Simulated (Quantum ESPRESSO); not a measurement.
# Bands by layer and vacuum level of monolayer Sc2CCl2, part 7 of 8

Wanted: the bands by layer, the work function or ionisation potential, and valence spectra of monolayer Sc2CCl2.

Quantum ESPRESSO 7.5; DFT, PBEsol, plane waves, ultrasoft GBRV pseudopotentials, scalar-relativistic.

So far. Step 2 (The crystal that the slab is cut from): At this level the gap is 0.82 eV on the k-mesh of the self-consistent run, which can miss the band edges. Step 8 (Before relaxation: self-consistent run): For the gap on the k-mesh, step 4 gave 0.758 eV; this run, with another cell, gives 0.829 eV.

### Step 10. Projected DOS and spectra

projwfc.x splits the states by atom and shell, which the spectra need, since each shell has its own cross section.

projwfc.in

```
&projwfc
  prefix = 'pes'
  outdir = './tmp'
  filpdos = 'pes'
  ngauss = 0
  degauss = 0.00882
  DeltaE = 0.05
  Emin = -29.91
  Emax = 12.09
/
```

On the command line:

```bash
> OMP_NUM_THREADS=1 mpirun -n 4 projwfc.x -in projwfc.in > projwfc.out
```

Output:

```text
[banner, memory and clock lines left out]
Program PROJWFC v.7.5 starts

          URL

     ./tmp/pes.save/

     IMPORTANT: XC functional enforced from input :
     Exchange-correlation= PBESOL
                           (   1   4  10   8   0   0   0)
     Any further DFT definition will be discarded
     Please, verify this is what you really want

     Check: negative core charge=   -0.000002

     negative rho (up, down):  3.102E-02 0.000E+00

     Gaussian broadening (read from input): ngauss,degauss=   0    0.008820

     Calling projwave ....
     one sub-group per band group will be used

     linear algebra parallelized on   4 procs

  Problem Sizes
  natomwfc =           38
  nx       =           19
  nbnd     =           28
  nkstot   =           19
  npwx     =         1572
  nkb      =           80

     Atomic states used for projection
     (read from pseudopotential files):

     state #   1: atom   1 (Cl ), wfc  1 (l=0 m= 1)
     state #   2: atom   1 (Cl ), wfc  2 (l=1 m= 1)
     state #   3: atom   1 (Cl ), wfc  2 (l=1 m= 2)
     state #   4: atom   1 (Cl ), wfc  2 (l=1 m= 3)
     state #   5: atom   2 (Sc ), wfc  1 (l=0 m= 1)
     state #   6: atom   2 (Sc ), wfc  2 (l=1 m= 1)
     state #   7: atom   2 (Sc ), wfc  2 (l=1 m= 2)
     state #   8: atom   2 (Sc ), wfc  2 (l=1 m= 3)
     state #   9: atom   2 (Sc ), wfc  3 (l=0 m= 1)
     state #  10: atom   2 (Sc ), wfc  4 (l=2 m= 1)
     state #  11: atom   2 (Sc ), wfc  4 (l=2 m= 2)
     state #  12: atom   2 (Sc ), wfc  4 (l=2 m= 3)
     state #  13: atom   2 (Sc ), wfc  4 (l=2 m= 4)
     state #  14: atom   2 (Sc ), wfc  4 (l=2 m= 5)
     state #  15: atom   2 (Sc ), wfc  5 (l=1 m= 1)
     state #  16: atom   2 (Sc ), wfc  5 (l=1 m= 2)
     state #  17: atom   2 (Sc ), wfc  5 (l=1 m= 3)
     state #  18: atom   3 (C  ), wfc  1 (l=0 m= 1)
     state #  19: atom   3 (C  ), wfc  2 (l=1 m= 1)
     state #  20: atom   3 (C  ), wfc  2 (l=1 m= 2)
     state #  21: atom   3 (C  ), wfc  2 (l=1 m= 3)
     state #  22: atom   4 (Sc ), wfc  1 (l=0 m= 1)
     state #  23: atom   4 (Sc ), wfc  2 (l=1 m= 1)
     state #  24: atom   4 (Sc ), wfc  2 (l=1 m= 2)
     state #  25: atom   4 (Sc ), wfc  2 (l=1 m= 3)
     state #  26: atom   4 (Sc ), wfc  3 (l=0 m= 1)
     state #  27: atom   4 (Sc ), wfc  4 (l=2 m= 1)
     state #  28: atom   4 (Sc ), wfc  4 (l=2 m= 2)
     state #  29: atom   4 (Sc ), wfc  4 (l=2 m= 3)
     state #  30: atom   4 (Sc ), wfc  4 (l=2 m= 4)
     state #  31: atom   4 (Sc ), wfc  4 (l=2 m= 5)
     state #  32: atom   4 (Sc ), wfc  5 (l=1 m= 1)
     state #  33: atom   4 (Sc ), wfc  5 (l=1 m= 2)
     state #  34: atom   4 (Sc ), wfc  5 (l=1 m= 3)
     state #  35: atom   5 (Cl ), wfc  1 (l=0 m= 1)
     state #  36: atom   5 (Cl ), wfc  2 (l=1 m= 1)
     state #  37: atom   5 (Cl ), wfc  2 (l=1 m= 2)
     state #  38: atom   5 (Cl ), wfc  2 (l=1 m= 3)

 k =   0.0000000000  0.0000000000  0.0000000000
==== e(   1) =   -48.52835 eV ====
     psi = 0.469*[#   5]+0.469*[#  22]+0.015*[#   9]+0.015*[#  26]+0.014*[#  15]
          +0.014*[#  32]
    |psi|^2 = 1.000
==== e(   2) =   -48.48189 eV ====
     psi = 0.458*[#   5]+0.458*[#  22]+0.026*[#  15]+0.026*[#  32]+0.015*[#  19]
          +0.004*[#   9]+0.004*[#  26]+0.003*[#  10]+0.003*[#  27]+0.002*[#   2]
          +0.002*[#  36]
    |psi|^2 = 1.000
==== e(   3) =   -27.42750 eV ====
     psi = 0.487*[#   6]+0.487*[#  23]+0.007*[#  15]+0.007*[#  32]+0.005*[#  18]
          +0.002*[#   1]+0.002*[#  35]+0.001*[#   2]+0.001*[#  36]
    |psi|^2 = 1.000
==== e(   4) =   -27.16120 eV ====
     psi = 0.492*[#   6]+0.492*[#  23]+0.005*[#   9]+0.005*[#  26]+0.002*[#   1]
          +0.002*[#  35]
    |psi|^2 = 1.000
==== e(   5) =   -27.15440 eV ====
     psi = 0.247*[#   7]+0.247*[#   8]+0.247*[#  24]+0.247*[#  25]+0.003*[#  16]
          +0.003*[#  17]+0.003*[#  33]+0.003*[#  34]
    |psi|^2 = 1.000
==== e(   6) =   -27.15440 eV ====
     psi = 0.247*[#   7]+0.247*[#   8]+0.247*[#  24]+0.247*[#  25]+0.003*[#  16]
          +0.003*[#  17]+0.003*[#  33]+0.003*[#  34]
    |psi|^2 = 1.000
==== e(   7) =   -27.11156 eV ====
     psi = 0.245*[#   7]+0.245*[#   8]+0.245*[#  24]+0.245*[#  25]+0.003*[#  16]
          +0.003*[#  17]+0.003*[#  33]+0.003*[#  34]+0.002*[#  20]+0.002*[#  21]

    |psi|^2 = 1.000
==== e(   8) =   -27.11156 eV ====
     psi = 0.245*[#   7]+0.245*[#   8]+0.245*[#  24]+0.245*[#  25]+0.003*[#  16]
          +0.003*[#  17]+0.003*[#  33]+0.003*[#  34]+0.002*[#  20]+0.002*[#  21]

    |psi|^2 = 1.000
==== e(   9) =   -15.79271 eV ====
     psi = 0.362*[#   1]+0.362*[#  35]+0.094*[#   9]+0.094*[#  26]+0.038*[#  15]
          +0.038*[#  32]+0.002*[#   6]+0.002*[#  23]+0.002*[#   5]+0.001*[#  18]
          +0.002*[#  22]+0.001*[#   2]+0.001*[#  36]
    |psi|^2 = 1.000
==== e(  10) =   -15.76165 eV ====
     psi = 0.343*[#   1]+0.343*[#  35]+0.113*[#  15]+0.113*[#  32]+0.037*[#   9]
          +0.037*[#  26]+0.004*[#   6]+0.004*[#  23]+0.003*[#   5]+0.003*[#  22]

    |psi|^2 = 1.000
==== e(  11) =    -9.07918 eV ====
     psi = 0.425*[#  18]+0.127*[#   9]+0.127*[#  26]+0.114*[#  15]+0.114*[#  32]
          +0.019*[#   5]+0.019*[#  22]+0.009*[#   1]+0.009*[#  35]+0.008*[#   6]
          +0.008*[#  23]+0.006*[#   2]+0.006*[#  36]+0.004*[#  10]+0.004*[#  27]

    |psi|^2 = 0.999
==== e(  12) =    -4.90220 eV ====
     psi = 0.320*[#   2]+0.320*[#  36]+0.101*[#  19]+0.074*[#  10]+0.074*[#  27]
          +0.035*[#   9]+0.035*[#  26]+0.011*[#   1]+0.011*[#  35]+0.006*[#   5]
          +0.006*[#  22]
    |psi|^2 = 0.997
==== e(  13) =    -3.99544 eV ====
     psi = 0.440*[#   2]+0.440*[#  36]+0.075*[#  18]+0.013*[#  10]+0.013*[#  27]
          +0.002*[#   1]+0.002*[#   6]+0.002*[#   9]+0.002*[#  23]+0.002*[#  26]
          +0.002*[#  35]+0.001*[#   5]+0.001*[#  22]
    |psi|^2 = 0.995
==== e(  14) =    -2.79487 eV ====
     psi = 0.192*[#   3]+0.192*[#   4]+0.192*[#  37]+0.192*[#  38]+0.031*[#  13]
          +0.031*[#  14]+0.031*[#  30]+0.031*[#  31]+0.023*[#  20]+0.023*[#  21]
          +0.014*[#  11]+0.014*[#  12]+0.014*[#  28]+0.014*[#  29]
    |psi|^2 = 0.997
==== e(  15) =    -2.79487 eV ====
     psi = 0.192*[#   3]+0.192*[#   4]+0.192*[#  37]+0.192*[#  38]+0.031*[#  13]
          +0.031*[#  14]+0.031*[#  30]+0.031*[#  31]+0.023*[#  20]+0.023*[#  21]
          +0.014*[#  11]+0.014*[#  12]+0.014*[#  28]+0.014*[#  29]
    |psi|^2 = 0.997
==== e(  16) =    -2.61750 eV ====
     psi = 0.223*[#   3]+0.223*[#   4]+0.223*[#  37]+0.223*[#  38]+0.017*[#  13]
          +0.017*[#  14]+0.017*[#  30]+0.017*[#  31]+0.008*[#  11]+0.008*[#  12]
          +0.008*[#  28]+0.008*[#  29]
    |psi|^2 = 0.996
[...]
+0.017*[#  14]+0.017*[#  30]+0.017*[#  31]+0.008*[#  11]+0.008*[#  12]
[...]
+0.024*[#  37]+0.024*[#  38]
[...]
+0.003*[#  16]+0.003*[#  17]+0.003*[#  33]+0.003*[#  34]
[...]
+0.003*[#  16]+0.003*[#  17]+0.003*[#  33]+0.003*[#  34]
[...]
+0.042*[#   1]+0.042*[#  35]+0.039*[#  15]+0.039*[#  32]
[...]
k =   0.0000000000  0.0962250449  0.0000000000
[...]
+0.001*[#  25]+0.001*[#   2]+0.001*[#  36]
[...]
+0.145*[#  25]+0.003*[#   9]+0.003*[#  26]
[...]
+0.003*[#  17]+0.003*[#  33]+0.003*[#  34]
[...]
+0.002*[#  33]+0.002*[#  34]+0.001*[#  19]
[...]
+0.002*[#   9]+0.002*[#  26]+0.001*[#  20]+0.001*[#  21]
[...]
+0.002*[#   6]+0.002*[#  23]+0.002*[#   5]+0.002*[#  22]
[...]
+0.003*[#  17]+0.003*[#  22]+0.003*[#  33]+0.003*[#  34]
[...]
+0.002*[#  12]+0.002*[#  28]+0.002*[#  29]
[...]
+0.001*[#   5]+0.001*[#   6]+0.001*[#  22]+0.001*[#  23]
[...]
+0.002*[#  26]+0.002*[#   1]+0.002*[#  35]
[...]
+0.004*[#  35]
[...]
+0.001*[#  17]+0.001*[#  33]+0.001*[#  34]
[...]
+0.001*[#  34]
[...]
+0.001*[#  34]
[...]
+0.001*[#  33]+0.001*[#  34]
[...]
+0.003*[#  17]+0.003*[#  33]+0.003*[#  34]
[...]
+0.002*[#   9]+0.002*[#  26]
[...]
+0.004*[#  37]+0.004*[#  38]+0.002*[#  20]+0.002*[#  21]
[...]
+0.002*[#  35]
[...]
+0.002*[#  32]+0.002*[#   9]+0.002*[#  26]+0.002*[#  18]
[...]
+0.025*[#  37]+0.025*[#  38]
[...]
+0.003*[#  16]+0.003*[#  17]+0.003*[#  33]+0.003*[#  34]
[...]
+0.001*[#  34]
[...]
k =   0.0000000000  0.1924500897  0.0000000000
[...]
+0.001*[#  35]
[...]
+0.038*[#  23]+0.004*[#   9]+0.004*[#  26]
[...]
+0.001*[#  25]
[...]
+0.001*[#  34]
[...]
+0.002*[#  34]
[...]
+0.001*[#  35]
[...]
+0.001*[#  32]
[...]
+0.007*[#  37]+0.007*[#  38]+0.004*[#  20]+0.004*[#  21]
[...]
+0.002*[#   1]+0.002*[#  35]
[...]
+0.007*[#  32]+0.002*[#  18]+0.001*[#  20]+0.001*[#  21]
[...]
+0.024*[#  37]+0.024*[#  38]
[...]
+0.002*[#   2]+0.002*[#  36]
[...]
k =   0.0000000000  0.2886751346  0.0000000000
[...]
+0.001*[#  35]+0.001*[#  36]
[...]
+0.001*[#  30]+0.001*[#  31]
[...]
+0.001*[#  30]+0.001*[#  31]
[...]
+0.002*[#   8]+0.002*[#  24]+0.002*[#  25]+0.002*[#  36]
[...]
+0.002*[#  32]+0.002*[#  18]
[...]
k =   0.0000000000  0.3849001794  0.0000000000
[...]
k =   0.0000000000  0.4811252243  0.0000000000
[...]
k =   0.0000000000 -0.5773502691  0.0000000000
[...]
k =   0.0833333333  0.1443375673  0.0000000000
[...]
k =   0.0833333333  0.2405626121  0.0000000000
[...]
+0.003*[#  32]
[...]
+0.002*[#  16]+0.002*[#  17]+0.002*[#  33]+0.002*[#  34]
[...]
k =   0.0833333333  0.3367876570  0.0000000000
[...]
+0.003*[#  34]
[...]
+0.001*[#  19]
[...]
+0.001*[#   4]
[...]
psi = 0.191*[#   3]+0.191*[#   4]+0.191*[#  37]+0.191*[#  38]+0.02
[... cut ...]
[...]
+0.001*[#  38]
[...]
+0.002*[#  30]+0.002*[#  31]+0.001*[#   6]+0.001*[#  23]
[...]
+0.001*[#  25]
[...]
+0.001*[#   2]+0.001*[#  36]+0.001*[#  10]+0.001*[#  27]
[...]
+0.001*[#   8]+0.001*[#  24]+0.001*[#  25]
[...]
+0.008*[#   4]+0.008*[#  37]+0.008*[#  38]+0.005*[#  19]
[...]
+0.003*[#  35]
[...]
+0.002*[#  16]+0.002*[#  17]+0.002*[#  33]+0.002*[#  34]
[...]
+0.004*[#   9]+0.004*[#  26]+0.003*[#  15]+0.003*[#  32]
[...]
+0.001*[#  26]
[...]
+0.001*[#   5]+0.001*[#  22]
[...]
k =   0.0833333333  0.5292377467  0.0000000000
[...]
+0.005*[#  34]+0.001*[#   2]+0.001*[#  36]
[...]
+0.001*[#  17]+0.001*[#  33]+0.001*[#  34]
[...]
+0.001*[#  33]+0.001*[#  34]
[...]
+0.001*[#  21]+0.001*[#   1]+0.001*[#  35]
[...]
+0.001*[#  37]+0.001*[#  38]
[...]
+0.001*[#  24]+0.001*[#  25]+0.001*[#  18]
[...]
+0.001*[#  24]+0.001*[#  25]
[...]
+0.004*[#  32]+0.002*[#   5]+0.002*[#  22]
[...]
+0.002*[#  24]+0.002*[#  25]
[...]
+0.002*[#  10]+0.002*[#  27]
[...]
psi = 0.223*[#  20]+0.223*[#  21]+0.065*[#   2]+0.065*[#  36]+0.036*[#  15]
[...]
|psi|^2 = 0.999
==== e(  19) =    -1.00645 eV ====
     psi = 0.551*[#  19]+0.056*[#  13]+0.056*[#  14]+0.056*[#  30]+0.056*[#  31]
[...]
+0.002*[#   9]+0.002*[#  26]+0.001*[#  20]+0.001*[#  21]
    |psi|^2 = 0.994
==== e(  20) =    -0.86615 eV ====
     psi = 0.262*[#  20]+0.262*[#  21]+0.075*[#  11]+0.075*[#  12]+0.075*[#  28]
[...]
+0.001*[#   8]+0.001*[#  24]+0.001*[#  25]
    |psi|^2 = 0.997
==== e(  21) =     0.81535 eV ====
     psi = 0.145*[#  10]+0.145*[#  27]+0.090*[#  13]+0.090*[#  14]+0.090*[#  30]
[...]
+0.008*[#   4]+0.008*[#  37]+0.008*[#  38]
    |psi|^2 = 0.979
==== e(  22) =     3.49391 eV ====
     psi = 0.275*[#  10]+0.275*[#  27]+0.045*[#  19]+0.041*[#  11]+0.041*[#  12]
[...]
|psi|^2 = 0.973
==== e(  23) =     3.59643 eV ====
     psi = 0.122*[#  13]+0.122*[#  14]+0.122*[#  30]+0.122*[#  31]+0.064*[#  11]
[...]
+0.003*[#  26]+0.003*[#   1]+0.003*[#  35]+0.002*[#  16]+0.002*[#  17]
          +0.002*[#  33]+0.002*[#  34]+0.001*[#  15]+0.001*[#  32]
    |psi|^2 = 0.975
==== e(  24) =     3.97873 eV ====
     psi = 0.170*[#  13]+0.170*[#  14]+0.170*[#  30]+0.170*[#  31]+0.048*[#  10]
          +0.048*[#  27]+0.031*[#  11]+0.031*[#  12]+0.031*[#  28]+0.031*[#  29]
          +0.023*[#  20]+0.023*[#  21]+0.006*[#   3]+0.006*[#   4]+0.006*[#  37]
          +0.006*[#  38]+0.005*[#   2]+0.005*[#  36]+0.002*[#   9]+0.002*[#  26]
          +0.002*[#   1]+0.002*[#  35]
    |psi|^2 = 0.989
==== e(  25) =     4.24707 eV ====
     psi = 0.185*[#  10]+0.185*[#  27]+0.069*[#  13]+0.069*[#  14]+0.069*[#  30]
          +0.069*[#  31]+0.055*[#  11]+0.055*[#  12]+0.055*[#  28]+0.055*[#  29]
          +0.014*[#  20]+0.014*[#  21]+0.010*[#   3]+0.010*[#   4]+0.010*[#  37]
          +0.010*[#  38]+0.008*[#  19]+0.007*[#   2]+0.007*[#  36]+0.004*[#   9]
          +0.004*[#  26]+0.004*[#   1]+0.004*[#  35]+0.002*[#  16]+0.002*[#  17]
          +0.002*[#  33]+0.002*[#  34]
    |psi|^2 = 0.982
==== e(  26) =     4.27970 eV ====
     psi =
```

Elapsed: 2 s, on 4 MPI ranks of Intel Xeon Platinum 8259CL at 2.50GHz (Skylake/Cascade Lake), shared host; 7.2 s of CPU time.

This step gave:

```yaml
gap_from_the_dos_mesh: 0.829 eV
share_of_occupied_states_in_no_projected_shell: 0.0016 of the occupied states in the window
```

The DOS has structure finer than the step of the table below, so its rows give means over 2 eV, whole bins alone (the curve runs from -28.9 to 3.55 eV). Peaks (eV: height): total -26.8: 34.6, -14.9: 9.16, -3.6: 9.30, -0.7: 8.07; Cl 3p -4.5: 3.85, -3.6: 7.43, -2.8: 4.78; Sc 3d -0.7: 2.65, 2.0: 1.84, 2.5: 2.16, 3.3: 2.05; C 2p -1.6: 1.53, -0.7: 3.96; Sc 4p -14.9: 0.939, -7.8: 0.719, -3.6: 0.418, -0.7: 0.438.

DOS against E, zero at the valence-band maximum; means over each step; 7 of 9 lines; values in states/eV/cell:

```csv
E (eV),total,Cl 3p,Sc 3d,C 2p,Sc 4p,C 2s,Sc 4s
-26,4.42,0.0110,0.00652,0.0186,0.0335,0.00246,0.00694
-24,0,0,0,0,0,0,0
-22,0,0,0,0,0,0,0
-20,0,0,0,0,0,0,0
-18,0,0,0,0,0,0,0
-16,0.986,0.00140,0.0233,1.7e-4,0.147,1.8e-4,0.0510
-14,1.01,0.00109,0.0440,3.8e-5,0.0965,3.1e-4,0.0118
-12,0,0,0,0,0,0,0
-10,1.1e-4,0,0,0,2.8e-5,4.8e-5,3.1e-5
-8,1.000,0.00587,0.138,0.00109,0.237,0.523,0.0880
-6,0.0382,0.0288,0.00390,0.00132,0.00130,5.1e-5,0.00267
-4,4.54,3.64,0.387,0.0912,0.205,0.0322,0.116
-2,2.38,1.36,0.382,0.464,0.119,0.00521,0.0412
0,2.10,0.176,0.759,1.03,0.102,0.00150,0.0208
2,1.45,0.0823,1.27,0.0554,0.00783,3.2e-4,0.00238
```

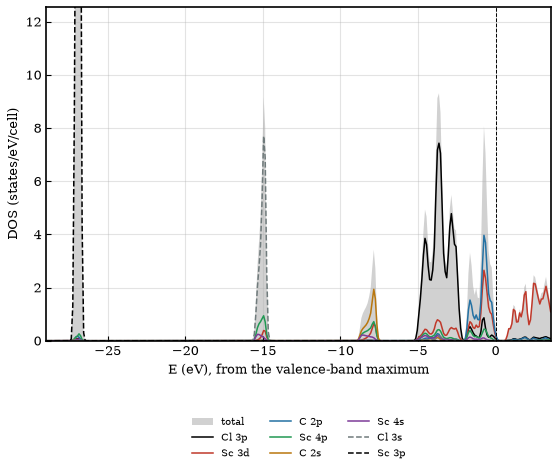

DOS against E. The peaks of deep states run off the scale.

The two runs compared:

```csv
quantity,this run,base run,difference
gap from the DOS mesh (eV),0.829,0.758,0.0710
```

The two runs differ clearly in the gap from the DOS mesh: 0.829 eV against 0.758 eV.

(Continued in part 8 of 8.)

[Logs are printed without paths, hosts, clocks, repeated set-up lines and the standing remarks that a program may print on its own settings, such as how far it seeks lower states.]

[Hosts, paths, dates, database ids (printed as entryN), source tags and the programs' standing remarks are cut or masked in the printed files.]

[Maps of the electrostatic potential energy from the unnamed code leave out the sawtooth potential of an applied field or a dipole correction, so their vacuum need not be flat; work functions include it.]
